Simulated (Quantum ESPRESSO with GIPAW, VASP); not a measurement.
# C (Diamond): NMR shieldings from two programs

The same structure and functional (PBE) go through two programs with their own PAW files. All values are calculated, scalar-relativistic and without spin-orbit coupling, include the cores, and leave out the macroscopic shape term.

Space group Fd-3m (No. 227); atoms are numbered in the order of the file.

```xyz
2
Lattice="0.0000 1.7834 1.7834 1.7834 0.0000 1.7834 1.7834 1.7834 0.0000" Properties=species:S:1:pos:R:3 pbc="T T T"
C     2.6751    2.6751    2.6751
C     1.7834    1.7834    1.7834
```

- VASP 6.6.1: LCHIMAG, datasets C (PBE 64), 560 eV, mesh 10×10×10
- gipaw.x (a patched development version of Quantum ESPRESSO): pslibrary recipes C n, 55 Ry, mesh 14×14×14

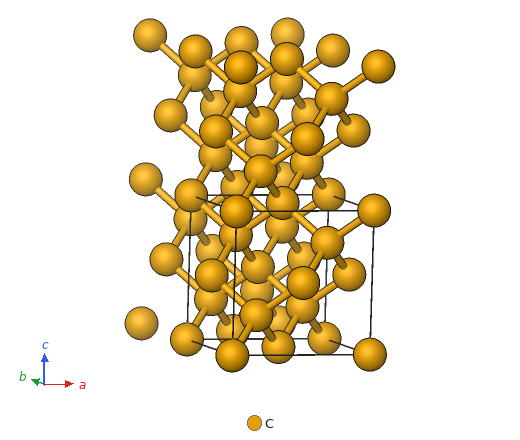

The structure (carbon orange). Bonds to atoms that aren't drawn are left out. 1×2×2 conventional cells are drawn. Some periodic images of atoms are drawn too.

Q: What shieldings come out, and where do the programs part?

| site | like atoms | σ VASP (ppm) | σ gipaw.x (ppm) |
| --- | --- | --- | --- |
| C1 | 2 | 122.7 | 123.5 |

VASP and gipaw.x, which both use linear response, differ by -0.8 ppm on C1. VASP's shape term for a sphere would add 12.8 ppm to every site.

Measured cost of this study's runs, whether or not they are used above (PBE, C, 2 atoms), on shared hosts:

| program | run | k-mesh | cutoff | hardware | wall time |
| --- | --- | --- | --- | --- | --- |
| Quantum ESPRESSO's pw.x | SCF | 14×14×14 | 55 Ry | 4 MPI ranks of Arm Neoverse V1 | 2.2 s |
| Quantum ESPRESSO's gipaw.x | NMR shieldings | 14×14×14 | 55 Ry | 4 MPI ranks of Arm Neoverse V1 | 41 s |
| VASP | NMR shieldings and field gradients | 10×10×10 | 560 eV | 2 MPI ranks of Intel Xeon 6975P-C (Granite Rapids) | not given |

Each time is that of one step. Some steps read the files of earlier runs, which need not all be listed here.

[Logs are printed without paths, hosts, clocks, repeated set-up lines and the standing remarks that a program may print on its own settings, such as how far it seeks lower states.]

[Hosts, paths, dates, database ids (printed as entryN), source tags and the programs' standing remarks are cut or masked in the printed files.]

[This study's Quantum ESPRESSO runs used a patched development version (8.0dev).]
